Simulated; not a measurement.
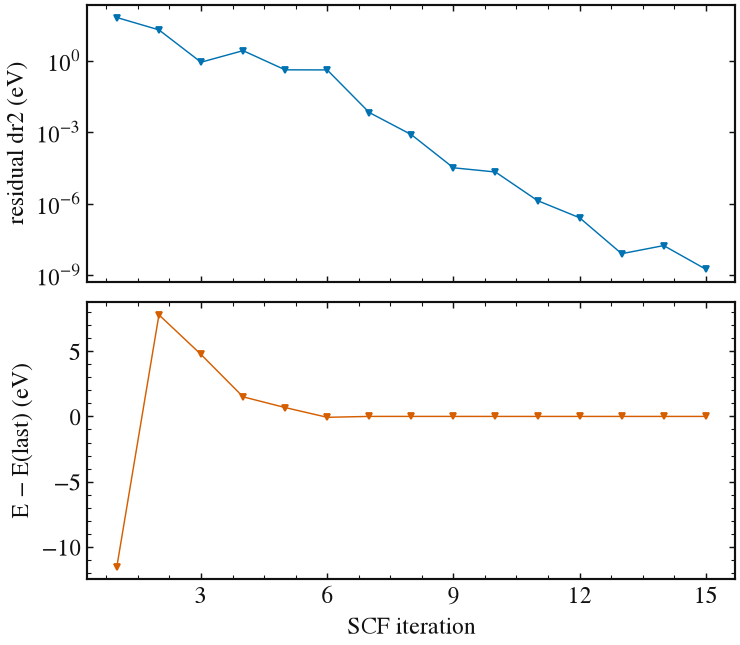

The plot shows the SCF iterations of a calculation: density residual dr2, Harris–Foulkes energy less its last value. dr2 is the charge part; the magnetisation has a residual of its own.

Al2CrN3 (6 atoms in the cell), run with an electronic-structure code.

```
crystal:
  lattice:
    - [2.17599123, 0.0, 0.0]
    - [-1.08799562, 1.88446368, 0.0]
    - [0.0, 0.0, 5.3987698]
  atoms:
    - { symbol: Al, position: [0.0, 0.0, 0.9953418064] }
    - { symbol: Al, position: [0.3333333333, 0.6666666667, 0.6663780201] }
    - { symbol: Cr, position: [0.6666666667, 0.3333333333, 0.3353788762], spin: 1.74 }
    - { symbol: "N", position: [0.3333333333, 0.6666666667, 0.9160307318] }
    - { symbol: "N", position: [0.6666666667, 0.3333333333, 0.5907175301] }
    - { symbol: "N", position: [0.0, 0.0, 0.2461530354] }
basis:
  ecutwfc: 420
kpoints:
  mp_grid: { grid: [12, 12, 6] }
hamiltonian:
  xc: pbe
scf:
  occupations: { method: gaussian, width: 0.1 }
  max_iter: 50
output:
  forces: true
  eigenvalues: true
  stress: true
magnetization:
  spin_polarized: true
```

Command:
```bash
dft run input.yaml --threads 1 --pin off --max-ram 2560MiB --backend cpu --events-out ev --progress --plain --runs-dir out
```

How did this run end?

Converged, in 15 iterations. The residual falls unevenly and jumps up by a factor of two or more twice on the way down.

Read the residual at the first and at the last step drawn.

It starts near 60 and ends near 2 × 10⁻⁹ eV.

Is anything amiss with this input?

The input holds a fault (a lattice far too small). The SCF closed all the same, which doesn't make the results meaningful for the real system.

The run behind this (6 atoms in its input) took 39 s (wall time) on one thread of Intel Xeon Platinum 8259CL (Skylake/Cascade Lake), with a peak memory of 0.45 GiB. The host was shared, so the time is rough. The program was a development build.
